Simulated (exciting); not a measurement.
# NaLa (P-6m2) in exciting: further runs

The runs below take NaLa through single point, with PBE, RPBE.

Program: exciting sodium. These are calculated values, not measurements. Logs are shortened: lines on timing, memory, paths and dates and some standing lists are left out, and cuts for length are marked.

## 1. The structure

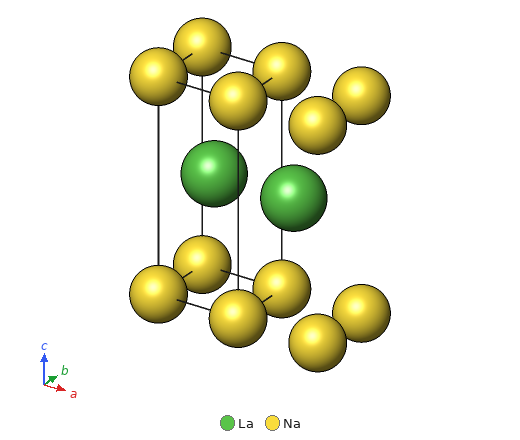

The structure, seen slightly off an axis (lanthanum green, sodium yellow).

The cell comes from a database or a generator and needn't be the stable form of this composition.

## 2. Single point, PBE

input.xml reads:

```xml
<input>
  <title>NaLa</title>
  <structure speciespath="./" tshift="false">
    <crystal scale="1">
      <basevect>6.814826289564 0.000000000000 0.000000000000</basevect>
      <basevect>-3.407413144688 5.901812689119 0.000000000000</basevect>
      <basevect>0.000000000000 0.000000000000 12.252572231778</basevect>
    </crystal>
    <species speciesfile="La.xml" rmt="2.3">
      <atom coord="0.333333333300 0.666666666700 0.500000000000"/>
    </species>
    <species speciesfile="Na.xml" rmt="2">
      <atom coord="0.000000000000 0.000000000000 0.000000000000"/>
    </species>
  </structure>
  <groundstate do="fromscratch" ngridk="9 9 4" rgkmax="8.3" gmaxvr="14" lmaxapw="10" lmaxmat="10" lmaxvr="8" xctype="GGA_PBE" stype="Gaussian" swidth="0.00183747" nempty="16" ValenceRelativity="iora*" epsengy="1e-05" epspot="1e-05" maxscl="60" tforce="true" outputlevel="normal"/>
  <properties>
    <chargedensityplot>
      <plot3d>
        <box grid="19 19 33">
          <origin coord="0 0 0"/>
          <point coord="1 0 0"/>
          <point coord="0 1 0"/>
          <point coord="0 0 1"/>
        </box>
      </plot3d>
    </chargedensityplot>
    <elfplot>
      <plot3d>
        <box grid="19 19 33">
          <origin coord="0 0 0"/>
          <point coord="1 0 0"/>
          <point coord="0 1 0"/>
          <point coord="0 0 1"/>
        </box>
      </plot3d>
    </elfplot>
    <exccplot>
      <plot3d>
        <box grid="19 19 33">
          <origin coord="0 0 0"/>
          <point coord="1 0 0"/>
          <point coord="0 1 0"/>
          <point coord="0 0 1"/>
        </box>
      </plot3d>
    </exccplot>
  </properties>
</input>
```

Potentials or basis: all-electron LAPW+lo, shipped species files, valence relativity iora*.

Launch:

```bash
$ OMP_NUM_THREADS=1 exciting_smp
```

INFO.OUT:

```text
================================================================================
EXCITING SODIUM started
[... 10 lines left out ...]

 Lattice vectors (cartesian) :
      6.8148262896      0.0000000000      0.0000000000
     -3.4074131447      5.9018126891      0.0000000000
      0.0000000000      0.0000000000     12.2525722318

 Reciprocal lattice vectors (cartesian) :
      0.9219875959      0.5323097867     -0.0000000000
      0.0000000000      1.0646195734      0.0000000000
      0.0000000000     -0.0000000000      0.5128054084

 Unit cell volume                           :     492.7963510265
 Brillouin zone volume                      :       0.5033523745

 Species :    1 (La)
     parameters loaded from                 :    La.xml
     name                                   :    lanthanum
     nuclear charge                         :     -57.00000000
     electronic charge                      :      57.00000000
     atomic mass                            :  253209.23640000
     muffin-tin radius                      :       2.30000000
     # of radial points in muffin-tin       :     450

     atomic positions (lattice) :
       1 :   0.33333333  0.66666667  0.50000000

 Species :    2 (Na)
     parameters loaded from                 :    Na.xml
     name                                   :    sodium
     nuclear charge                         :     -11.00000000
     electronic charge                      :      11.00000000
     atomic mass                            :   41907.78700000
     muffin-tin radius                      :       2.00000000
     # of radial points in muffin-tin       :     300

     atomic positions (lattice) :
       1 :   0.00000000  0.00000000  0.00000000

 Total number of atoms per unit cell        :       2

 Spin treatment                             :    spin-unpolarised

 Number of Bravais lattice symmetries       :      24
 Number of crystal symmetries               :      12

 k-point grid                               :       9    9    4
 Total number of k-points                   :      57
 k-point set is reduced with crystal symmetries

 R^MT_min * |G+k|_max (rgkmax)              :       8.30000000
 Species with R^MT_min                      :       2 (Na)
 Maximum |G+k| for APW functions            :       4.15000000
 Maximum |G| for potential and density      :      14.00000000

 G-vector grid sizes                        :      32    32    60
 Total number of G-vectors                  :   22891

 Maximum angular momentum used for
     APW functions                          :      10
     computing H and O matrix elements      :      10
     potential and density                  :       8
     inner part of muffin-tin               :       2

 Total nuclear charge                       :     -68.00000000
 Total electronic charge                    :      68.00000000
 Total core charge                          :      48.00000000
 Total valence charge                       :      20.00000000

 Number of empty states                     :      16
 Total number of valence states             :      27

 Maximum Hamiltonian size                   :     627
 Maximum number of plane-waves              :     606
 Total number of local-orbitals             :      21

 Exchange-correlation type                  :      20
     Perdew-Burke-Ernzerhof, Phys. Rev. Lett. 77, 3865 (1996)
     Generalised gradient approximation (GGA)

 Smearing scheme                            :    Gaussian
 Smearing width                             :       0.00183747

 Using multisecant Broyden potential mixing
[... 16 lines left out ...]
+ SCF iteration number :    1                                                  +
++++++++++++++++++++++++++++++++++++++++++++++++++++++++++++++++++++++++++++++++
 Total energy                               :     -8669.57466087
 _______________________________________________________________
 Fermi energy                               :         0.15709935
 Kinetic energy                             :      9248.30231767
 Coulomb energy                             :    -17699.25214136
 Exchange energy                            :      -215.09683278
 Correlation energy                         :        -3.52800440

 DOS at Fermi energy (states/Ha/cell)       :        30.29568084

 Electron charges :
     core                                   :        48.00000000
     core leakage                           :         0.00325850
     valence                                :        20.00000000
     interstitial                           :         4.64293039
     charge in muffin-tin spheres :
                  atom     1    La          :        53.43423686
                  atom     2    Na          :         9.92283275
     total charge in muffin-tins            :        63.35706961
     total charge                           :        68.00000000

++++++++++++++++++++++++++++++++++++++++++++++++++++++++++++++++++++++++++++++++
+ SCF iteration number :    2                                                  +
++++++++++++++++++++++++++++++++++++++++++++++++++++++++++++++++++++++++++++++++
 Total energy                               :     -8659.68882311
 _______________________________________________________________
 Fermi energy                               :         0.18172959
 Kinetic energy                             :      9256.47954300
 Coulomb energy                             :    -17697.69096893
 Exchange energy                            :      -214.95300060
 Correlation energy                         :        -3.52439658

 DOS at Fermi energy (states/Ha/cell)       :        74.02870746

 Electron charges :
     core                                   :        48.00000000
     core leakage                           :         0.00328843
     valence                                :        20.00000000
     interstitial                           :         4.79166385
     charge in muffin-tin spheres :
                  atom     1    La          :        53.25264261
                  atom     2    Na          :         9.95569353
     total charge in muffin-tins            :        63.20833615
     total charge                           :        68.00000000
[... 470 lines left out ...]
++++++++++++++++++++++++++++++++++++++++++++++++++++++++++++++++++++++++++++++++
+ SCF iteration number :   19                                                  +
++++++++++++++++++++++++++++++++++++++++++++++++++++++++++++++++++++++++++++++++
 Total energy                               :     -8660.08373775
 _______________________________________________________________
 Fermi energy                               :         0.18811569
 Kinetic energy                             :      9256.14608071
 Coulomb energy                             :    -17697.73943864
 Exchange energy                            :      -214.96602398
 Correlation energy                         :        -3.52435584

 DOS at Fermi energy (states/Ha/cell)       :       109.54530234

 Electron charges :
     core                                   :        48.00000000
     core leakage                           :         0.00324799
     valence                                :        20.00000000
     interstitial                           :         4.76952011
     charge in muffin-tin spheres :
                  atom     1    La          :        53.27166952
                  atom     2    Na          :         9.95881037
     total charge in muffin-tins            :        63.23047989
     total charge                           :        68.00000000

 RMS change in effective potential (target) :  0.348624E-08  ( 0.100000E-04)
 Absolute change in total energy   (target) :  0.661003E-07  ( 0.100000E-04)
 Charge distance                   (target) :  0.173254E-08  ( 0.100000E-04)
 Abs. change in max-nonIBS-force   (target) :   0.00000      ( 0.500000E-04)

++++++++++++++++++++++++++++++++++++++++++++++++++++++++++++++++++++++++++++++++
| Convergency criteria checked for the last 2 iterations                       +
| Convergence targets achieved. Performing final SCF iteration                 +
++++++++++++++++++++++++++++++++++++++++++++++++++++++++++++++++++++++++++++++++
 Total energy                               :     -8660.08373905
 _______________________________________________________________
 Fermi energy                               :         0.18811569
 Kinetic energy                             :      9256.14607990
 Coulomb energy                             :    -17697.73943909
 Exchange energy                            :      -214.96602401
 Correlation energy                         :        -3.52435584

 DOS at Fermi energy (states/Ha/cell)       :       109.54531227

 Electron charges :
     core                                   :        48.00000000
     core leakage                           :         0.00324799
     valence                                :        20.00000000
     interstitial                           :         4.76952010
     charge in muffin-tin spheres :
                  atom     1    La          :        53.27166954
                  atom     2    Na          :         9.95881036
     total charge in muffin-tins            :        63.23047990
     total charge                           :        68.00000000

++++++++++++++++++++++++++++++++++++++++++++++++++++++++++++++++++++++++++++++++
+ Self-consistent loop stopped                                                 +
++++++++++++++++++++++++++++++++++++++++++++++++++++++++++++++++++++++++++++++++
 STATE.OUT is written

--------------------------------------------------------------------------------
- Writing atomic positions and forces                                          -
--------------------------------------------------------------------------------

 Atomic positions (lattice) :
 atom     1  La  :     0.33333333    0.66666667    0.50000000
 atom     2  Na  :     0.00000000    0.00000000    0.00000000

 Total atomic forces including IBS (cartesian) :
 atom     1  La  :     0.00000000    0.00000000    0.00000000
 atom     2  Na  :    -0.00000000    0.00000000    0.00000000

 Atomic force components including IBS (cartesian) :
 atom     1  La  :    -0.00000000    0.00000000    0.00000000   HF force
                 :    -0.00000000    0.00000000    0.00000000   core correction
                 :    -0.00000000    0.00000000    0.00000000   IBS correction
 atom     2  Na  :     0.00000000   -0.00000000    0.00000000   HF force
                 :     0.00000000   -0.00000000    0.00000000   core correction
                 :     0.00000000    0.00000000    0.00000000   IBS correction

********************************************************************************
* Groundstate module stopped                                                   *
********************************************************************************

================================================================================
| EXCITING SODIUM stopped                                                      =
================================================================================
```

It took 11 min on 1 thread of Arm Neoverse V1, shared host; peak memory 0.16 GiB.

Results:

- Free energy: -235652.8886 eV
- Band gap on the k mesh: none (metal or under the smearing width)
- All electrons inside the program's atomic spheres: La 53.27; Na 9.96 (radii La 2.3, Na 2.0 bohr)

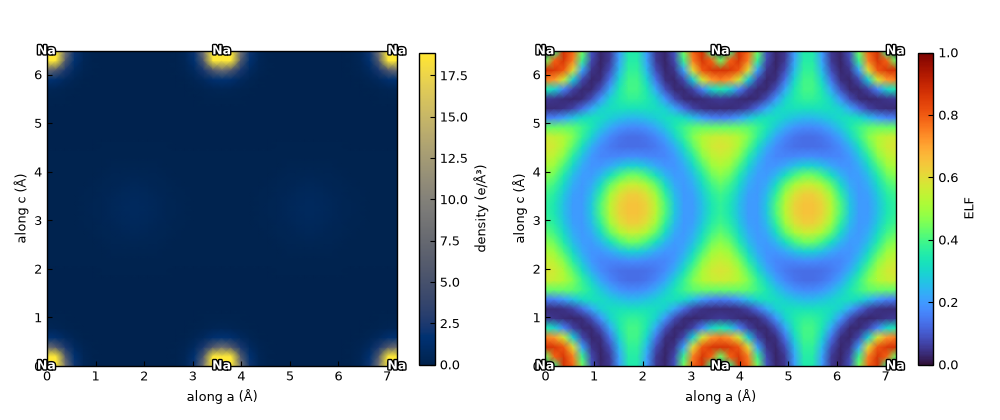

Density (left) and ELF (right) in the ac plane at y = 0.000 (fractional), which holds Na. Only atoms in the plane are labelled; the density scale stops at 18.89 e/Å³.

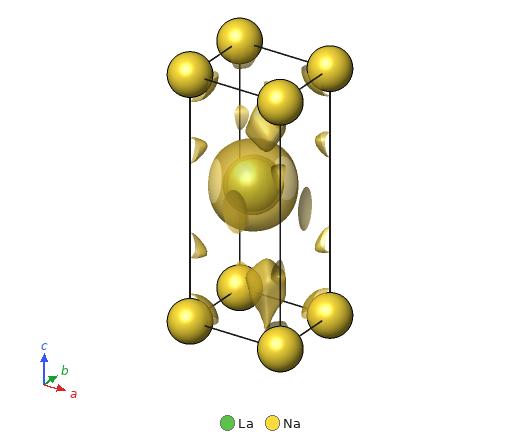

Surface of ELF = 0.52, just under the lower of the main maxima, in one cell; it is cut at the cell's faces.

The highest ELF values outside the cores: 0.58 between the atoms, 2.0 Å from Na.

Caveat: the log's total energy holds no entropy term; the free energy is that total less TS from the occupations.

## 3. Single point, RPBE

input.xml reads:

```xml
<input>
  <title>NaLa</title>
  <structure speciespath="./" tshift="false">
    <crystal scale="1">
      <basevect>6.814826289564 0.000000000000 0.000000000000</basevect>
      <basevect>-3.407413144688 5.901812689119 0.000000000000</basevect>
      <basevect>0.000000000000 0.000000000000 12.252572231778</basevect>
    </crystal>
    <species speciesfile="La.xml" rmt="2.3">
      <atom coord="0.333333333300 0.666666666700 0.500000000000"/>
    </species>
    <species speciesfile="Na.xml" rmt="2">
      <atom coord="0.000000000000 0.000000000000 0.000000000000"/>
    </species>
  </structure>
  <groundstate do="fromscratch" ngridk="9 9 4" rgkmax="8.3" gmaxvr="14" lmaxapw="10" lmaxmat="10" lmaxvr="8" stype="Gaussian" swidth="0.00183747" nempty="16" ValenceRelativity="iora*" epsengy="1e-05" epspot="1e-05" maxscl="60" tforce="true" outputlevel="high">
    <libxc exchange="XC_GGA_X_RPBE" correlation="XC_GGA_C_PBE"/>
  </groundstate>
</input>
```

Potentials or basis: all-electron LAPW+lo, shipped species files, valence relativity iora*.

Launch:

```bash
$ OMP_NUM_THREADS=1 exciting_smp
```

INFO.OUT:

```text
================================================================================
EXCITING SODIUM started
[... 10 lines left out ...]

 Lattice vectors (cartesian) :
      6.8148262896      0.0000000000      0.0000000000
     -3.4074131447      5.9018126891      0.0000000000
      0.0000000000      0.0000000000     12.2525722318

 Reciprocal lattice vectors (cartesian) :
      0.9219875959      0.5323097867     -0.0000000000
      0.0000000000      1.0646195734      0.0000000000
      0.0000000000     -0.0000000000      0.5128054084

 Unit cell volume                           :     492.7963510265
 Brillouin zone volume                      :       0.5033523745

 Species :    1 (La)
     parameters loaded from                 :    La.xml
     name                                   :    lanthanum
     nuclear charge                         :     -57.00000000
     electronic charge                      :      57.00000000
     atomic mass                            :  253209.23640000
     muffin-tin radius                      :       2.30000000
     # of radial points in muffin-tin       :     450

[... 850 lines left out ...]
 Madelung energy                            :    -10545.90292289
 Core-electron kinetic energy               :         0.00000000

 DOS at Fermi energy (states/Ha/cell)       :       105.75075476

 Electron charges :
     core                                   :        48.00000000
     core leakage                           :         0.00324878
     valence                                :        20.00000000
     interstitial                           :         4.76223149
     charge in muffin-tin spheres :
                  atom     1    La          :        53.27931793
                  atom     2    Na          :         9.95845058
     total charge in muffin-tins            :        63.23776851
     total charge                           :        68.00000000

++++++++++++++++++++++++++++++++++++++++++++++++++++++++++++++++++++++++++++++++
+ Self-consistent loop stopped                                                 +
++++++++++++++++++++++++++++++++++++++++++++++++++++++++++++++++++++++++++++++++
 STATE.OUT is written

--------------------------------------------------------------------------------
- Writing atomic positions and forces                                          -
--------------------------------------------------------------------------------

 Atomic positions (lattice) :
 atom     1  La  :     0.33333333    0.66666667    0.50000000
 atom     2  Na  :     0.00000000    0.00000000    0.00000000

 Total atomic forces including IBS (cartesian) :
 atom     1  La  :     0.00000000   -0.00000000    0.00000000
 atom     2  Na  :    -0.00000000    0.00000000    0.00000000

 Atomic force components including IBS (cartesian) :
 atom     1  La  :     0.00000000   -0.00000000    0.00000000   HF force
                 :    -0.00000000    0.00000000    0.00000000   core correction
                 :     0.00000000   -0.00000000    0.00000000   IBS correction
 atom     2  Na  :    -0.00000000    0.00000000    0.00000000   HF force
                 :     0.00000000   -0.00000000    0.00000000   core correction
                 :    -0.00000000    0.00000000    0.00000000   IBS correction

********************************************************************************
* Groundstate module stopped                                                   *
********************************************************************************

================================================================================
| EXCITING SODIUM stopped                                                      =
================================================================================
```

It took 11 min on 1 thread of Arm Neoverse V1, shared host; peak memory 0.16 GiB.

What came out:

```
Free energy                                       : -235665.2347 eV
Band gap on the k mesh                            : none (metal or under the smearing width)
All electrons inside the program's atomic spheres : La 53.28; Na 9.96 (radii La 2.3, Na 2.0 bohr)
```

Caveat: the log's total energy holds no entropy term; the free energy is that total less TS from the occupations.
